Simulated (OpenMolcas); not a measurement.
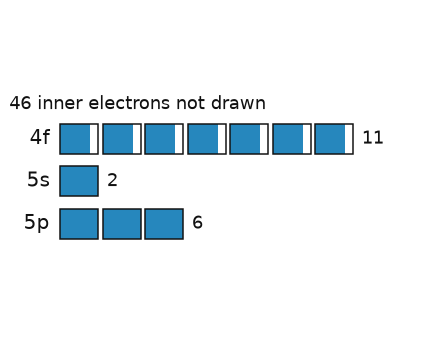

Figure 1. The outer shells of the leading configuration of the lowest level: a box for each of the 2l + 1 orbitals, shaded by the share of the shell that is filled, with the electron count at the right.

## Multiconfigurational calculation: Tm⁴⁺ (part 1 of 2)

- system: Tm⁴⁺.
- method: state-averaged CASSCF, active space 11 electrons in the shell 4f, basis ANO-R3, X2C scalar Hamiltonian, spin-orbit coupling by RASSI with atomic mean-field integrals (OpenMolcas)

## Input file
```
&GATEWAY
Coord
1

Tm 0.0 0.0 0.0
Basis=ANO-R3
Group=XYZ
NoMove
AngMom=0.0 0.0 0.0
AMFI
&SEWARD
&RASSCF
FileOrb=start.orb
Symmetry=2
Spin=4
nActEl=11 0 0
Inactive=15 12
Ras2=0 7
CIRoot=35 35 1
SDav=35
CIMx=300
Iter=120 100
PrWF=0.3
OrbListing=Nothing
MaxOrb=0
Atom
>>> COPY $Project.JobIph JOB001
&RASSCF
FileOrb=start.orb
Symmetry=2
Spin=2
nActEl=11 0 0
Inactive=15 12
Ras2=0 7
CIRoot=112 112 1
SDav=112
CIMx=300
Iter=120 100
PrWF=0.3
OrbListing=Nothing
MaxOrb=0
Atom
>>> COPY $Project.JobIph JOB002
&RASSI
NrOfJobIphs=2 30 73
1 2 3 4 5 6 7 8 9 10 11 12 13 14 15 16 17 18 19 20 21 22 23 24 25 26 27
28 29 30
1 2 3 4 5 6 7 8 9 10 11 12 13 14 15 16 17 18 19 20 21 22 23 24 25 26 27
28 29 30 31 32 33 34 35 36 37 38 39 40 41 42 43 44 45 46 47 48 49 50 51
52 53 54 55 56 57 58 59 60 61 62 63 64 65 66 67 68 69 70 71 72 73
IphNames
JOB001
JOB002
EJob
SpinOrbit
DIPRint=1.0
SOCoupling=1000.0
Subsets=2
MEES
Property=10
'ANGMOM' 1 'ANGMOM' 2 'ANGMOM' 3 'MLTPL  1' 1 'MLTPL  1' 2 'MLTPL  1' 3
'AMFI' 1 'AMFI' 2 'AMFI' 3 'MLTPL  2' 6
SOProperty=3
'ANGMOM' 1 'ANGMOM' 2 'ANGMOM' 3
```

The file start.orb holds starting orbitals from an earlier step. A driver script formed the levels outside the program, from RASSI's spin-orbit matrix and the active-space energies, averaged over the components of each term or state.

Command:
```bash
OMP_NUM_THREADS=1 MOLCAS_MEM=2252 MOLCAS_PROJECT=a pymolcas a.inp > a.log  # once for each step of the input, in one work folder
```

## Log (extracts)
```
--- SEWARD ---
Basis set label: TM.ANO-R...9S8P5D5F3G2H.

      Electronic valence basis set:
      ------------------
      Associated Effective Charge  69.000000 au
      Associated Actual Charge     69.000000 au
      Nuclear Model: Finite nucleus - Gaussian distribution
        Gaussian exponent, Xi/bohr**(-2):  1.55817E+08

      Shell  nPrim  nBasis  Cartesian Spherical Contaminant
         s      25       9        X
         p      19       8        X
         d      12       5                 X
         f      10       5                 X
         g       5       3                 X
         h       4       2                 X
                  Relativistic X2C integrals
                  Atomic mean-field integrals
--- RASSCF ---
Wave function specifications:
      -----------------------------

      Number of closed shell electrons          54
      Number of electrons in active shells      11
      Max number of holes in RAS1 space          0
      Max nr of electrons in RAS3 space          0
      Number of inactive orbitals               27
      Number of active orbitals                  7
      Number of secondary orbitals             108
      Spin quantum number                      1.5
      State symmetry                             2
Orbital specifications:
      -----------------------

      Symmetry species                           1   2
                                                ag  au
      Frozen orbitals                            0   0
      Inactive orbitals                         15  12
      Active orbitals                            0   7
      RAS1 orbitals                              0   0
      RAS2 orbitals                              0   7
      RAS3 orbitals                              0   0
      Secondary orbitals                        46  62
      Deleted orbitals                           0   0
      Number of basis functions                 61  81
      Number of CSFs                            35
      Number of root(s) required                35
      Iter CI   SX   CI       RASSCF       Energy    max ROT     max BLB   max BLB  Level Ln srch  Step   QN
          iter iter root      energy       change     param      element    value   shift minimum  type update
 Nr of preliminary CI iterations:   1
      Total energies have been shifted. Add               -13000.00 au
        1   1   13    0  -559.09155564    0.00E+00  -1.18E-01*  15  16 1  9.19E-01*  0.00   0.00    SX    NO
        2   1   14    0  -559.38160802   -2.90E-01*  6.65E-02   13  28 1  4.37E-01*  0.00   0.00    SX    NO
        3   1   13    0  -559.38677956   -5.17E-03* -6.65E-02   19  38 2  4.44E-01*  0.00   0.00    SX    NO
        4   1   14    0  -559.40153265   -1.48E-02* -6.64E-02   16  35 2 -4.02E-01*  0.00   0.00    SX    NO
        5   1   13    0  -559.39383644    7.70E-03*  2.05E-02   19  38 2  4.37E-01*  0.00   0.50    LS   YES
        6   1   13    0  -559.54679434   -1.53E-01*  2.50E-02   19  38 2  1.69E-01*  0.00   1.63    SX   YES
        7   1   14    0  -559.55702285   -1.02E-02* -2.01E-02   16  35 2 -1.28E-01*  0.00   0.56    SX   YES
        8   1   13    0  -559.56100522   -3.98E-03* -1.80E-02   15  34 2  1.15E-01*  0.00   0.54    SX   YES
        9   1   13    0  -559.56374495   -2.74E-03*  1.61E-02   16  35 2 -9.92E-02*  0.00   0.53    SX   YES
       10   1   13    0  -559.56515401   -1.41E-03* -1.50E-02   16  35 2  9.35E-02*  0.00   0.52    SX   YES
        ...
       29   1   12    0  -559.57285103   -2.96E-03*  2.12E-03   17  36 2 -2.54E-02*  0.00   0.70    QN   YES
       30   1    9    0  -559.57348282   -6.32E-04* -2.13E-05   16  42 2  1.90E-04*  0.00   1.00    QN   YES
       31   1    6    0  -559.57348286   -4.45E-08*  3.76E-06   15  18 1 -2.99E-05   0.00   1.06    QN   YES
       32   1    3    0  -559.57348286   -7.95E-10  -2.62E-07   19  38 2  2.15E-06   0.00   1.02    QN   YES
      Convergence after 32 iterations
       33   1    3    0  -559.57348286    3.64E-12  -2.62E-07   15  55 2 -4.67E-07   0.00   1.02    QN   YES
      Natural orbitals and occupation numbers for root  1
      sym 2:   1.916607   1.326039   1.193327   1.615777   1.680090   1.418449   1.849710
      Natural orbitals and occupation numbers for root  2
      sym 2:   1.978969   1.727288   1.329766   1.284126   1.918440   1.678497   1.082915
      Natural orbitals and occupation numbers for root  3
      sym 2:   1.951071   1.110636   1.905212   1.339923   1.408262   1.612692   1.672203
::    RASSCF root number  1 Total energy: -13559.66310864
::    RASSCF root number  2 Total energy: -13559.66310864
::    RASSCF root number  3 Total energy: -13559.66310864
::    RASSCF root number  4 Total energy: -13559.66310864
::    RASSCF root number  5 Total energy: -13559.66310864
::    RASSCF root number  6 Total energy: -13559.66310864
::    RASSCF root number  7 Total energy: -13559.66310864
::    RASSCF root number  8 Total energy: -13559.66310864
::    RASSCF root number  9 Total energy: -13559.66310864
::    RASSCF root number 10 Total energy: -13559.66310864
::    RASSCF root number 11 Total energy: -13559.66310864
::    RASSCF root number 12 Total energy: -13559.66310864
::    RASSCF root number 13 Total energy: -13559.66310864
::    RASSCF root number 14 Total energy: -13559.57348286
::    RASSCF root number 15 Total energy: -13559.57348286
::    RASSCF root number 16 Total energy: -13559.57348286
::    RASSCF root number 17 Total energy: -13559.57348286
::    RASSCF root number 18 Total energy: -13559.57348286
::    RASSCF root number 19 Total energy: -13559.57348286
::    RASSCF root number 20 Total energy: -13559.57348286
::    RASSCF root number 21 Total energy: -13559.57348286
::    RASSCF root number 22 Total energy: -13559.52226813
::    RASSCF root number 23 Total energy: -13559.52226813
::    RASSCF root number 24 Total energy: -13559.52226813
::    RASSCF root number 25 Total energy: -13559.52226813
::    RASSCF root number 26 Total energy: -13559.52226813
::    RASSCF root number 27 Total energy: -13559.52226813
::    RASSCF root number 28 Total energy: -13559.52226813
::    RASSCF root number 29 Total energy: -13559.52226813
::    RASSCF root number 30 Total energy: -13559.52226813
--- RASSCF ---
Wave function specifications:
      -----------------------------

      Number of closed shell electrons          54
      Number of electrons in active shells      11
      Max number of holes in RAS1 space          0
      Max nr of electrons in RAS3 space          0
      Number of inactive orbitals               27
      Number of active orbitals                  7
      Number of secondary orbitals             108
      Spin quantum number                      0.5
      State symmetry                             2
Orbital specifications:
      -----------------------

      Symmetry species                           1   2
                                                ag  au
      Frozen orbitals                            0   0
      Inactive orbitals                         15  12
      Active orbitals                            0   7
      RAS1 orbitals                              0   0
      RAS2 orbitals                              0   7
      RAS3 orbitals                              0   0
      Secondary orbitals                        46  62
      Deleted orbitals                           0   0
      Number of basis functions                 61  81
      Number of CSFs                           112
      Number of root(s) required               112
      Iter CI   SX   CI       RASSCF       Energy    max ROT     max BLB   max BLB  Level Ln srch  Step   QN
          iter iter root      energy       change     param      element    value   shift minimum  type update
 Nr of preliminary CI iterations:   1
      Total energies have been shifted. Add               -13000.00 au
        1   1    6    0  -559.43765274    0.00E+00  -2.36E-03   14  33 2 -1.14E-02*  0.00   0.00    SX    NO
        2   1   12    0  -559.43773596   -8.32E-05* -1.34E-03   14  28 1 -7.99E-03*  0.00   0.00    SX    NO
        3   1   11    0  -559.43772131    1.46E-05*  1.65E-03   14  33 2 -9.17E-03*  0.00   0.00    SX    NO
        4   1   12    0  -559.43769936    2.20E-05* -1.82E-03   14  33 2  1.02E-02*  0.00   0.00    SX    NO
        5   1   12    0  -559.43767171    2.76E-05*  1.43E-03   14  33 2 -1.15E-02*  0.00   0.47    SX   YES
        6   1   11    0  -559.43777165   -9.99E-05* -4.61E-04   14  33 2  5.52E-03*  0.00   0.68    QN   YES
        7   1    6    0  -559.43780126   -2.96E-05* -2.52E-06   14  33 2  2.35E-05   0.00   1.00    QN   YES
        8   1    3    0  -559.43780126   -5.02E-10   1.12E-07   15  18 1 -1.15E-06   0.00   1.00    QN   YES
      Convergence after  8 iterations
        9   1    3    0  -559.43780126   -9.09E-12   1.12E-07   10  29 2  1.51E-07   0.00   1.00    QN   YES
      Natural orbitals and occupation numbers for root  1
      sym 2:   1.535608   1.610822   1.581944   1.590552   1.572952   1.561568   1.546553
      Natural orbitals and occupation numbers for root  2
      sym 2:   1.602897   1.602084   1.533533   1.549159   1.573296   1.578368   1.560663
      Natural orbitals and occupation numbers for root  3
      sym 2:   1.594758   1.528678   1.569155   1.580381   1.550029   1.604803   1.572198
::    RASSCF root number  1 Total energy: -13559.57445957
::    RASSCF root number  2 Total energy: -13559.57445957
::    RASSCF root number  3 Total energy: -13559.57445957
::    RASSCF root number  4 Total energy: -13559.57445957
::    RASSCF root number  5 Total energy: -13559.57445957
::    RASSCF root number  6 Total energy: -13559.57445957
::    RASSCF root number  7 Total energy: -13559.57445957
::    RASSCF root number  8 Total energy: -13559.57445957
::    RASSCF root number  9 Total energy: -13559.57445957
::    RASSCF root number 10 Total energy: -13559.57445957
::    RASSCF root number 11 Total energy: -13559.57445957
::    RASSCF root number 12 Total energy: -13559.54528082
::    RASSCF root number 13 Total energy: -13559.54528082
::    RASSCF root number 14 Total energy: -13559.54528082
::    RASSCF root number 15 Total energy: -13559.54528082
::    RASSCF root number 16 Total energy: -13559.54528082
::    RASSCF root number 17 Total energy: -13559.54528082
::    RASSCF root number 18 Total energy: -13559.54528082
::    RASSCF root number 19 Total energy: -13559.54528082
::    RASSCF root number 20 Total energy: -13559.54528082
::    RASSCF root number 21 Total energy: -13559.52968860
::    RASSCF root number 22 Total energy: -13559.52968860
::    RASSCF root number 23 Total energy: -13559.52968860
::    RASSCF root number 24 Total energy: -13559.52968860
::    RASSCF root number 25 Total energy: -13559.52968860
::    RASSCF root number 26 Total energy: -13559.52968860
::    RASSCF root number 27 Total energy: -13559.52968860
::    RASSCF root number 28 Total energy: -13559.52968860
::    RASSCF root number 29 Total energy: -13559.52968860
::    RASSCF root number 30 Total energy: -13559.52968860
```

(Continued in part 2.) Outcome of the run: converged.

Time and hardware: the OpenMolcas run behind this took 49 s (wall time) on one thread of Intel Xeon 6975P-C (Granite Rapids). The host was shared, so the time is rough.
